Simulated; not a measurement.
# LuAsO₄: crystal structure

LuAsO₄ (space group I4₁/amd, No. 141), with a = 6.958 Å and c = 6.234 Å. This is the relaxed structure, by r²SCAN.

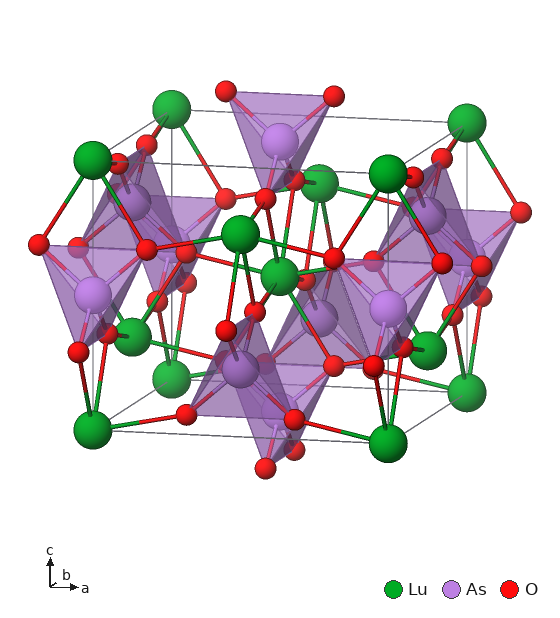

The As atoms sit inside the shaded polyhedra. The frame is the conventional cell. Atoms beyond the cell are drawn where they complete the neighbours of those inside.

Around each Lu lie eight O, four at 2.25 Å and four at 2.38 Å. Around each As lie four O, at the corners of a distorted tetrahedron, 1.69 Å away. No two AsO₄ tetrahedra have an atom in common. Each O is bound to one As and two Lu. Taken together, the bonds run through the whole crystal in three dimensions.

With 4 formula units in a cell of 301.8 Å³ the density is 6.91 g/cm³.

Measured cost: 41 s on 4 threads of Arm Neoverse V1, shared host (cell relaxation, r2SCAN, LuAsO4, 12 atoms, k-mesh 4×4×4, cutoff 500 eV).
